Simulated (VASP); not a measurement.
**Cu3Sn: single-point calculation**

The run: single-point calculation of Cu3Sn (P1, 4 atoms in the cell). Method and program: Kohn-Sham DFT of a periodic cell, PBE, VASP PAW PBE potentials, recommended, no spin polarisation (VASP 6.6.1).

The structure derives from a Materials Project entry. It belongs to a series of runs on one base structure; here: mixing = MAXMIX=10; atoms moved at random by about 0.02 A.

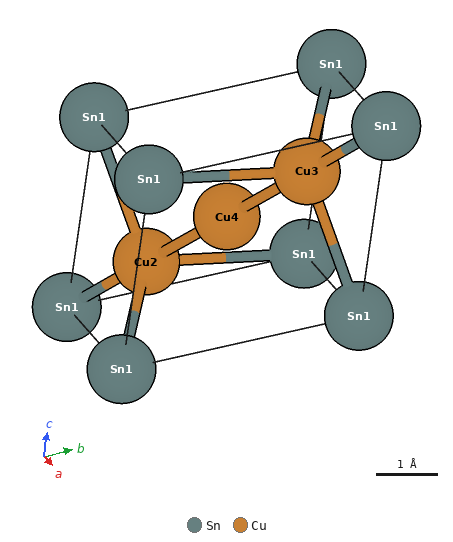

*The input geometry (ball-and-stick view of the cell of the calculation, seen slightly off an axis; atoms are numbered from 1 in the order of the input).*

Near neighbours in the crystal (not all of them lie inside the picture): Sn has 8 Cu at 2.65 to 2.69 Å; Cu has 4 Cu at 2.65 to 2.68 Å and 4 Sn at 2.65 to 2.69 Å; Cu has 8 Cu at 2.65 to 2.68 Å.

**INCAR**
```
PREC = Accurate ; ENCUT = 520
EDIFF = 1E-7 ; ISMEAR = 1
SIGMA = 0.1 ; LREAL = False
LASPH = True ; NELM = 100
ALGO = Normal ; ISIF = 2
LWAVE = False ; LCHARG = False
GGA = PE ; NBANDS = 32
MAXMIX = 10
```

**KPOINTS**
```
regular mesh
0
Gamma
  6 6 6
```

**POSCAR**
```
Cu3Sn
1.0
    0.0000000000      3.0830250000      3.0830250000
    3.0830250000      0.0000000000      3.0830250000
    3.0830250000      3.0830250000      0.0000000000
Sn Cu
1 3
Direct
   -0.0035900000     -0.0023200000      0.0005060000
    0.2514340000      0.2451610000      0.2542130000
    0.7462490000      0.7500620000      0.7492200000
    0.5000810000      0.4981140000      0.5018350000
```

Machine: 1 thread of AMD EPYC (Zen 4), 64 GiB of memory available, shared host.

Command:
```bash
cat potpaw_PBE.64/Sn_d/POTCAR potpaw_PBE.64/Cu/POTCAR > POTCAR
mpirun -np 1 vasp_std > vasp.out
```

**OSZICAR**
```
N       E                     dE             d eps       ncg     rms          rms(c)
DAV:   1     0.400960795101E+03    0.40096E+03   -0.20639E+04  7312   0.250E+03
DAV:   2     0.324406468066E+02   -0.36852E+03   -0.35291E+03  7176   0.484E+02
DAV:   3    -0.159300471508E+02   -0.48371E+02   -0.46006E+02  8072   0.190E+02
DAV:   4    -0.174390421792E+02   -0.15090E+01   -0.15060E+01  8976   0.407E+01
DAV:   5    -0.175082466824E+02   -0.69205E-01   -0.69199E-01 11272   0.711E+00    0.136E+01
DAV:   6    -0.166614315419E+02    0.84682E+00   -0.29223E+01  8712   0.106E+02    0.885E+00
DAV:   7    -0.147809904659E+02    0.18804E+01   -0.68645E+00  8336   0.560E+01    0.174E+00
DAV:   8    -0.147946294396E+02   -0.13639E-01   -0.58288E-01 10392   0.177E+01    0.138E+00
DAV:   9    -0.147861922336E+02    0.84372E-02   -0.10140E-01 10232   0.102E+01    0.100E+00
DAV:  10    -0.147667290448E+02    0.19463E-01   -0.43393E-02  9152   0.420E+00    0.205E-01
DAV:  11    -0.147664800741E+02    0.24897E-03   -0.35177E-03 11376   0.696E-01    0.910E-02
DAV:  12    -0.147663887049E+02    0.91369E-04   -0.45825E-04 10040   0.448E-01    0.227E-02
DAV:  13    -0.147663886692E+02    0.35714E-07   -0.72114E-05 10912   0.221E-01    0.938E-03
DAV:  14    -0.147663875156E+02    0.11535E-05   -0.97494E-06 11408   0.934E-02    0.558E-03
DAV:  15    -0.147663873923E+02    0.12333E-06   -0.21493E-06 11320   0.232E-02    0.259E-03
DAV:  16    -0.147663870455E+02    0.34678E-06   -0.29648E-07  6176   0.226E-02    0.101E-03
DAV:  17    -0.147663868753E+02    0.17023E-06   -0.19030E-07  5568   0.633E-03    0.107E-03
DAV:  18    -0.147663869921E+02   -0.11679E-06   -0.51267E-08  4464   0.531E-03    0.134E-04
DAV:  19    -0.147663869928E+02   -0.75397E-09   -0.15080E-08  4424   0.171E-03
   1 F= -.14766387E+02 E0= -.14765221E+02  d E =-.349856E-02
```

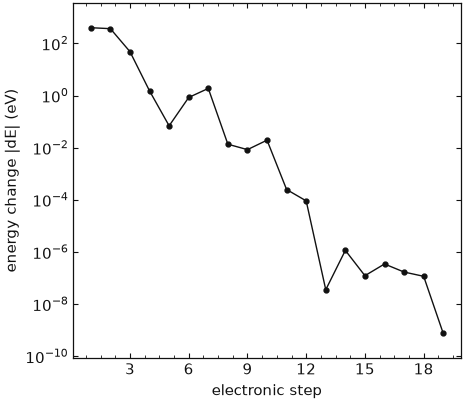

*Convergence of the self-consistent field: energy change |dE| against the electronic step.*

It takes 19 electronic steps. The density is held fixed in the first few steps, and dE rises again when its update begins.

**Parts of OUTCAR**
```
PREC = Accurate
   ENCUT = 520
   EDIFF = 1E-7
   ISMEAR = 1
   LREAL = False
   LASPH = True
   NELM = 100
   ISIF = 2
   GGA = PE

 Found    112 irreducible k-points:

 Following reciprocal coordinates:
            Coordinates               Weight
  0.000000  0.000000  0.000000      1.000000
  0.166667  0.000000  0.000000      2.000000
  0.000000  0.166667  0.000000      2.000000
  0.000000  0.000000  0.166667      2.000000
  0.166667  0.166667  0.166667      2.000000
  0.333333  0.000000  0.000000      2.000000
   k-points           NKPTS =    112   k-points in BZ     NKDIM =    112   number of bands    NBANDS=     32
   number of dos      NEDOS =    301   number of ions     NIONS =      4
   total plane-waves  NPLWV =  32768
   dimension x,y,z NGX =    32 NGY =   32 NGZ =   32
   dimension x,y,z NGXF=    64 NGYF=   64 NGZF=   64
   ions per type =               1   3
   NGX,Y,Z   is equivalent  to a cutoff of  12.20, 12.20, 12.20 a.u.
   NGXF,Y,Z  is equivalent  to a cutoff of  24.40, 24.40, 24.40 a.u.
 SYSTEM =  unknown system
   PREC   = accura    normal or accurate (medium, high low for compatibility)
   ISTART =      0    job   : 0-new  1-cont  2-samecut
   ICHARG =      2    charge: 1-file 2-atom 10-const
   ISPIN  =      1    spin polarized calculation?
   LNONCOLLINEAR =      F non collinear calculations
   LSORBIT =      F    spin-orbit coupling
   LASPH  =      T    aspherical Exc in radial PAW
   ENCUT  =  520.0 eV  38.22 Ry    6.18 a.u.   8.11  8.11  8.11*2*pi/ulx,y,z
   NELM   =    100;   NELMIN=  2; NELMDL= -5     # of ELM steps
   EDIFF  = 0.1E-06   stopping-criterion for ELM
   LREAL  =      F    real-space projection
   EDIFFG = 0.1E-05   stopping-criterion for IOM
   NSW    =      0    number of steps for IOM
   IBRION =     -1    ionic relax: 0-MD 1-quasi-New 2-CG
   NFREE  =      0    steps in history (QN), initial steepest desc. (CG)
   ISIF   =      2    stress and relaxation
   ISYM   =      2    0-nonsym 1-usesym 2-fastsym
   POTIM  = 0.5000    time-step for ionic-motion
   TEBEG  =    0.0;   TEEND  =   0.0 temperature during run
   PSTRESS=    0.0 pullay stress
   NELECT =      47.0000    total number of electrons
   NUPDOWN=      -1.0000    fix difference up-down
   EMIN   =  10.00;   EMAX   =-10.00  energy-range for DOS
   EFERMI =   0.00;   METHOD = LEGACY
   ISMEAR =     1;   SIGMA  =   0.10  broadening in eV -4-tet -1-fermi 0-gaus
   EFERMI_NEDOS =   21; number of points for ismear=-14 and -15
   IALGO  =     38    algorithm
   IMIX   =      4    mixing-type and parameters
     AMIX     =   0.40;   BMIX     =  1.00
     AMIX_MAG =   1.60;   BMIX_MAG =  1.00
  volume/ion in A,a.u.               =      14.65        98.88
  Fermi-wavevector in a.u.,A,eV,Ry     =   1.520969  2.874215 31.474999  2.313347
  Thomas-Fermi vector in A             =   2.629748
   LORBIT       =      0    0 simple, 1 ext, 2 COOP (PROOUT), +10 PAW based schemes
   GGA     = PE    functional components
   LHFCALC =     F    Hartree Fock is set to
   AEXX    =    0.0000 exact exchange contribution
   IVDW    =     0    specifies the selected vdW correction
   LEPSILON=     F    determine dielectric tensor
   LRPA    =     F    only Hartree local field effects (RPA)
 non-spin polarized calculation
 Methfessel and Paxton  Order N= 1 SIGMA  =   0.10
  energy-cutoff  :      520.00
  volume of cell :       58.61
 maximum number of plane-waves:      1596
   NGX = 17   NGY = 17   NGZ = 17

 number of electron      46.9999988 magnetization

 Free energy of the ion-electron system (eV)
  ---------------------------------------------------
  ext. energy  EPLUGINS =         0.00000000
  ---------------------------------------------------
  free energy    TOTEN  =       -14.76638699 eV

  energy without entropy =      -14.76288844  energy(sigma->0) =      -14.76522081

 E-fermi :   8.7438     XC(G=0): -12.1216     alpha+bet :-14.2821

 val. band max:        8.7178062578   @ k =   0.0000   0.1667   0.3333
 cond. band min:       9.0754711531   @ k =   0.0000   0.1667   0.1667
 fundamental gap:      0.3576648953
 Fermi energy:         8.7438271033

 k-point     1 :       0.0000    0.0000    0.0000
  band No.  band energies     occupation
      1     -12.7500      2.00000
      2     -12.7499      2.00000
      3     -12.7495      2.00000
      4     -12.7028      2.00000
      5     -12.7028      2.00000
      6      -2.3011      2.00000
      7       4.3812      2.00000
      8       4.3903      2.00000
      9       4.3992      2.00000
     10       4.6904      2.00000
     11       4.6907      2.00000
     12       5.3834      2.00000
     13       5.3856      2.00000
     14       5.3894      2.00000
     15       6.1323      2.00000
     16       6.1394      2.00000
     17       6.1472      2.00000
     18       6.1600      2.00000
     19       6.1601      2.00000
     20       6.3889      2.00000
     21       6.3893      2.00000
     22      10.3546     -0.00000
     23      11.1449      0.00000
     24      11.1586      0.00000
     25      11.1691      0.00000
     26      12.3246      0.00000
     27      12.3305      0.00000
     28      12.3386      0.00000
     29      12.9803      0.00000
     30      14.0520      0.00000
     31      14.0791      0.00000
     32      14.1024      0.00000

 k-point     2 :       0.1667    0.0000    0.0000
  band No.  band energies     occupation
      1     -12.7499      2.00000
      2     -12.7478      2.00000
      3     -12.7474      2.00000
      4     -12.7021      2.00000
      5     -12.7021      2.00000
      6      -1.9764      2.00000
      7       4.0754      2.00000
      8       4.3755      2.00000
      9       4.3816      2.00000
     10       4.8161      2.00000
     11       4.8224      2.00000
     12       5.3511      2.00000
     13       5.3550      2.00000
     14       5.3710      2.00000
     15       5.8457      2.00000
     16       5.9399      2.00000
     17       5.9544      2.00000
     18       6.2619      2.00000
     19       6.2688      2.00000
     20       6.3706      2.00000
     21       6.3718      2.00000
     22       8.5835      2.04582
     23      10.5935     -0.00000
     24      10.6179     -0.00000
     25      10.7313     -0.00000
     26      12.6319      0.00000
     27      12.6599      0.00000
     28      12.9243      0.00000
     29      13.4921      0.00000
     30      14.1865      0.00000
     31      14.1915      0.00000
     32      16.2543      0.00000

 k-point     3 :       0.0000    0.1667    0.0000
  band No.  band energies     occupation
      1     -12.7495      2.00000
      2     -12.7479      2.00000
      3     -12.7476      2.00000
      4     -12.7021      2.00000
      5     -12.7021      2.00000
      6      -1.9771      2.00000
      7       4.0885      2.00000
      8       4.3689      2.00000
      9       4.3758      2.00000
     10       4.8160      2.00000
     11       4.8221      2.00000
     12       5.3471      2.00000
     13       5.3503      2.00000
     14       5.3751      2.00000
     15       5.8342      2.00000
     16       5.9408      2.00000
     17       5.9548      2.00000
     18       6.2695      2.00000
     19       6.2765      2.00000
     20       6.3704      2.00000
     21       6.3722      2.00000
     22       8.5966      2.05771
     23      10.5951     -0.00000
     24      10.6181     -0.00000
     25      10.7296     -0.00000
     26      12.6098      0.00000
     27      12.6384      0.00000
     28      12.9196      0.00000
     29      13.4880      0.00000
     30      14.2105      0.00000
     31      14.2147      0.00000
     32      16.2459      0.00000

 k-point     4 :       0.0000    0.0000    0.1667
  band No.  band energies     occupation
      1     -12.7499      2.00000
      2     -12.7478      2.00000
      3     -12.7474      2.00000
      4     -12.7021      2.00000
      5     -12.7021      2.00000
      6      -1.9764      2.00000
      7       4.0756      2.00000
      8       4.3755      2.00000
      9       4.3815      2.00000
     10       4.8160      2.00000
     11       4.8225      2.00000
     12       5.3509      2.00000
     13       5.3550      2.00000
     14       5.3712      2.00000
     15       5.8454      2.00000
     16       5.9398      2.00000
     17       5.9546      2.00000
     18       6.2620      2.00000
     19       6.2690      2.00000
     20       6.3706      2.00000
     21       6.3718      2.00000
     22       8.5838      2.04611
     23      10.5925     -0.00000
     24      10.6180     -0.00000
     25      10.7319     -0.00000
     26      12.6315      0.00000
     27      12.6598      0.00000
     28      12.9243      0.00000
     29      13.4920      0.00000
     30      14.1868      0.00000
     31      14.1921      0.00000
     32      16.2541      0.00000

 k-point     5 :       0.1667    0.1667    0.1667
  band No.  band energies     occupation
      1     -12.7496      2.00000
      2     -12.7479      2.00000
      3     -12.7475      2.00000
      4     -12.7021      2.00000
      5     -12.7021      2.00000
      6      -1.9772      2.00000
      7       4.0894      2.00000
      8       4.3688      2.00000
      9       4.3750      2.00000
     10       4.8161      2.00000
     11       4.8222      2.00000
     12       5.3470      2.00000
     13       5.3503      2.00000
     14       5.3749      2.00000
     15       5.8340      2.00000
     16       5.9409      2.00000
     17       5.9546      2.00000
     18       6.2699      2.00000
     19       6.2766      2.00000
     20       6.3705      2.00000
     21       6.3723      2.00000
     22       8.5969      2.05795
     23      10.5960     -0.00000
     24      10.6205     -0.00000
     25      10.7271     -0.00000
     26      12.6093      0.00000
     27      12.6365      0.00000
     28      12.9192      0.00000
     29      13.4877      0.00000
     30      14.2114      0.00000
     31      14.2158      0.00000
     32      16.2458      0.00000

 k-point     6 :       0.3333    0.0000    0.0000
  band No.  band energies     occupation
      1     -12.7500      2.00000
      2     -12.7441      2.00000
      3     -12.7436      2.00000
      4     -12.7004      2.00000
      5     -12.7002      2.00000
      6      -1.0614      2.00000
      7       2.8978      2.00000
      8       4.4133      2.00000
      9       4.4138      2.00000
     10       5.0177      2.00000
     11       5.0304      2.00000
     12       5.1085      2.00000
     13       5.2975      2.00000
     14       5.3011      2.00000
     15       5.6223      2.00000
     16       5.6979      2.00000
     17       5.7180      2.00000
     18       6.2587      2.00000
     19       6.2744      2.00000
     20       6.3776      2.00000
     21       6.3782      2.00000
     22       7.0627      2.00000
     23      10.2010     -0.00000
     24      10.2389     -0.00000
     25      10.3704     -0.00000
     26      11.7369      0.00000
     27      11.7922      0.00000
     28      12.6621      0.00000
     29      15.4266      0.00000
     30      16.1388      0.00000
     31      16.1423      0.00000
     32      20.6239      0.00000

 [... further k-points ...]

------------------------ aborting loop because EDIFF is reached ----------------------------------------

  FORCE on cell =-STRESS in cart. coord.  units (eV):
  Direction    XX          YY          ZZ          XY          YZ          ZX
  --------------------------------------------------------------------------------------
  -------------------------------------------------------------------------------------
  Total        0.1337532      0.1363621      0.1341229     -0.0028805     -0.0014347     -0.0992101
  in kB        3.6563999      3.7277175      3.6665046     -0.0787449     -0.0392212     -2.7120985
  external PRESSURE =       3.6835406 kB  Pullay stress =       0.0000000 kB

 VOLUME and BASIS-vectors are now :
 -----------------------------------------------------------------------------
  energy-cutoff  :      520.00
  volume of cell :       58.61
      direct lattice vectors                 reciprocal lattice vectors
     0.000000000  3.083025000  3.083025000    -0.162178380  0.162178380  0.162178380
     3.083025000  0.000000000  3.083025000     0.162178380 -0.162178380  0.162178380
     3.083025000  3.083025000  0.000000000     0.162178380  0.162178380 -0.162178380

 POSITION                                       TOTAL-FORCE (eV/Angst)
 -----------------------------------------------------------------------------------
      3.07743      3.07352      6.14783         0.019676      0.070730      0.045470
      1.53958      1.55892      1.53101        -0.006404     -0.075771     -0.016520
      4.62232      4.61057      4.61316        -0.007226      0.016596     -0.014774
      3.08287      3.08893      3.07746        -0.006046     -0.011555     -0.014176
 -----------------------------------------------------------------------------------
    total drift:                               -0.000176      0.000396     -0.001025

  FREE ENERGIE OF THE ION-ELECTRON SYSTEM (eV)
  ---------------------------------------------------
  free  energy   TOTEN  =       -14.7663869928 eV

  energy  without entropy=      -14.7628884366  energy(sigma->0) =      -14.76522081
```

**CONTCAR**
```
Cu3Sn
   1.00000000000000
     0.0000000000000000    3.0830250000000001    3.0830250000000001
     3.0830250000000001    0.0000000000000000    3.0830250000000001
     3.0830250000000001    3.0830250000000001    0.0000000000000000
  Sn              Cu
     1     3
Direct
     0.9964099999999974    0.9976800000000026    0.0005060000000014
     0.2514340000000033    0.2451610000000031    0.2542130000000000
     0.7462489999999988    0.7500619999999998    0.7492200000000011
     0.5000810000000016    0.4981140000000011    0.5018349999999998

  0.00000000E+00  0.00000000E+00  0.00000000E+00
  0.00000000E+00  0.00000000E+00  0.00000000E+00
  0.00000000E+00  0.00000000E+00  0.00000000E+00
  0.00000000E+00  0.00000000E+00  0.00000000E+00
```

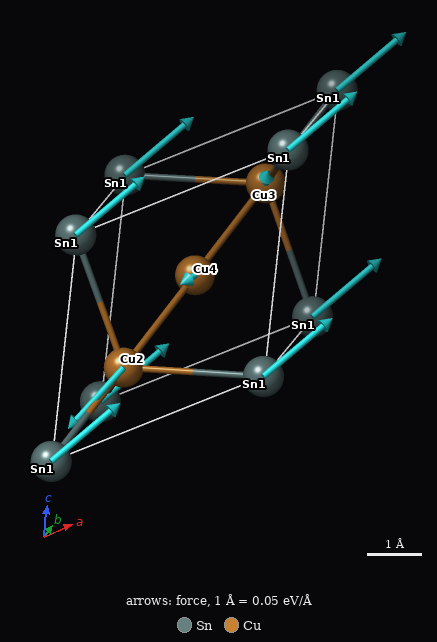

*Forces on the atoms as teal arrows (ball-and-stick view of the cell of the calculation, seen slightly off an axis; atoms are numbered from 1 in the order of the input).*

The largest act on Sn1 (0.09 eV/Å); Cu2 (0.08 eV/Å). The geometry is not a stationary point of this energy.

**Results in brief**

- outcome: converged
- space group (tolerance 0.01 Å): P1 (1)
- electrons treated: 47
- free energy: −14.7664 eV
- Fermi energy: 8.744 eV
- gap on the k-point mesh: none (metallic)
- pressure: 0.37 GPa
- largest force (length of the vector): 0.086 eV/Å
- wall time: 3.3 min
- peak memory: 0.27 GiB
